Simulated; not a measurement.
# Electron bands of MgH₂

MgH₂ (space group P4₂/mnm, No. 136); a = 4.517 Å and c = 3.021 Å. These bands were calculated with the PBE functional (a plane-wave cutoff of 420 eV and 6 × 6 × 8 k-points). Dots are the computed points. Zero is the top of the valence band.

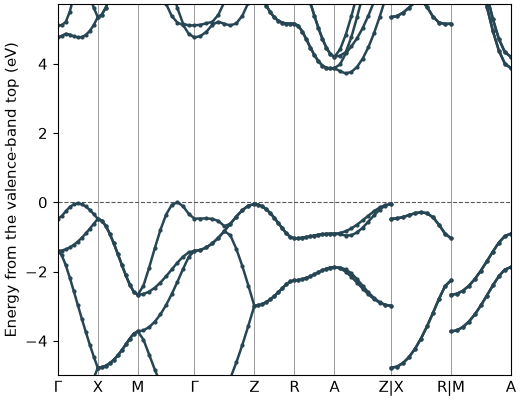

On the lines shown, the highest filled state is between Γ and M (about 30 % of the way from Γ), the lowest empty one between A and Z (about 20 % of the way from A). The gap between them is 3.72 eV and indirect; the smallest vertical gap is 4.52 eV, between A and Z (about 30 % of the way from A). Gaps from PBE tend to fall short of measured ones, often by a third or more.

| point | highest filled (eV) | lowest empty (eV) | difference (eV) |
| --- | --- | --- | --- |
| Γ | −0.47 | 4.76 | 5.23 |
| X | −0.48 | 5.35 | 5.83 |
| M | −2.67 | 9.05 | 11.73 |
| Z | −0.05 | 6.27 | 6.32 |
| R | −1.04 | 5.16 | 6.20 |
| A | −0.91 | 3.87 | 4.78 |

Some of these levels lie outside the frame of the plot.

Cost of the run (SCF and bands, PBE, MgH2, 6 atoms, k-mesh 6×6×8, cutoff 420 eV): 6.3 s of wall time on 1 × NVIDIA H100 80GB HBM3 (shared by up to 6 runs) with 3 threads of AMD EPYC 7R13 (Zen 3), shared host.
